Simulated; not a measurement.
# Single-point calculation, with input and output: CuBr2

CuBr2, multiplicity 2, computed with UKS LC-wPBE with omega 0.1 1/bohr/def2-TZVPD.

The geometry comes from this level: PBE-D4/def2-TZVPD.

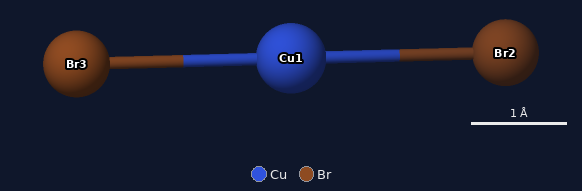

**Figure 1.** The structure (ball-and-stick view, seen at a tilt; atoms are numbered from 1 in the order of the input). Sticks mark near contacts. Bond lengths as drawn: Br–Cu 2.27 Å.

Input
```yaml
crystal:
  periodic: [false, false, false]
  atoms:
    - {symbol: Cu, position_ang: [-0.000130, -0.000081, 0.000108]}
    - {symbol: Br, position_ang: [-0.015838, -0.019985, 2.272434]}
    - {symbol: Br, position_ang: [0.015969, 0.020056, -2.272542]}
basis:
  gaussian: {orbitals: def2-TZVPD, initial_orbitals: start.molden}
magnetization: {spin_polarized: true, initial_magnetization: 1}
hamiltonian: {xc: {name: LC-wPBE, parameters: {omega: 0.1/bohr}}}
scf: {omitted_lower_state_checks: [starts]}
output: {orbitals: {seedname: orbitals}}
```

Run as:
```bash
dft run in.yaml --threads 4 --pin off --events-out ev --progress --plain --max-ram 3916MiB
```

The program's output
```
Functional definition: LC-wPBE
  name "LC-wPBE"
  cite "Vydrov & Scuseria, J. Chem. Phys. 125, 234109 (2006) doi:10.1063/1.2409292"
  cite "Heyd & Scuseria, J. Chem. Phys. 120, 7274 (2004) doi:10.1063/1.1668634"
  cite "Ernzerhof & Perdew, J. Chem. Phys. 109, 3313 (1998) doi:10.1063/1.476928"
  cite "Perdew, Burke & Ernzerhof, Phys. Rev. Lett. 77, 3865 (1996) doi:10.1103/PhysRevLett.77.3865"
  parent pbe
  parameter omega = 0.4/bohr
  exchange = pbe_x_sr(omega) + exact_x_lr(omega)
  correlation = pbe_c
  with omega = 0.1/bohr from the input
these checks for a lower state are left out or cut short: starts
1309 factors; their error is unknown
52 factors; integrals over basis functions are off by at most 8.3e-5 eV
mean field evaluation 1: about -184707.3420 eV, gradient 9.3e0 eV
mean field evaluation 2: about -184707.5464 eV, gradient 3.5e-1 eV
mean field evaluation 4: about -184707.5314 eV, gradient 5.6e-2 eV
mean field evaluation 8: about -184707.5314 eV, gradient 1.3e-5 eV
mean field -184707.53140373 eV, -6787.8765798255 hartree, gradient 6.6e-6 eV, S^2 0.752130; 0 other end points of the search recorded, 0 dependent functions left out
reference -184707.53140388 eV, -6787.8765798311 hartree; 50, 49 occupied and 112, 113 virtual orbitals, 1309 factors
Total energy: -184707.53140388 eV, -6787.8765798311 hartree
Checks for a lower state left out: starts
```

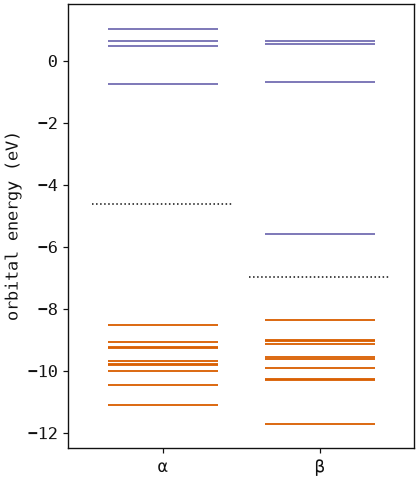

**Figure 2.** Orbital energies near the frontier for α and β spins; the dotted line parts filled from empty levels, and levels within 0.02 eV of each other stand side by side. α: highest filled −8.52 eV, lowest empty −0.74 eV, 7.78 eV apart; β: highest filled −8.35 eV, lowest empty −5.59 eV, 2.76 eV apart.

Key numbers

- outcome: converged
- total energy: −184707.5314 eV
- ⟨S²⟩: 0.752
- SCF solution under orbital rotations: stable
- HOMO (either spin): −8.35 eV
- LUMO (either spin): −5.59 eV
- hardware: 4 threads of AMD EPYC, 15 GiB of memory available, shared host
- wall time: 8 s (CPU time 31 s)
- peak memory: 0.51 GiB
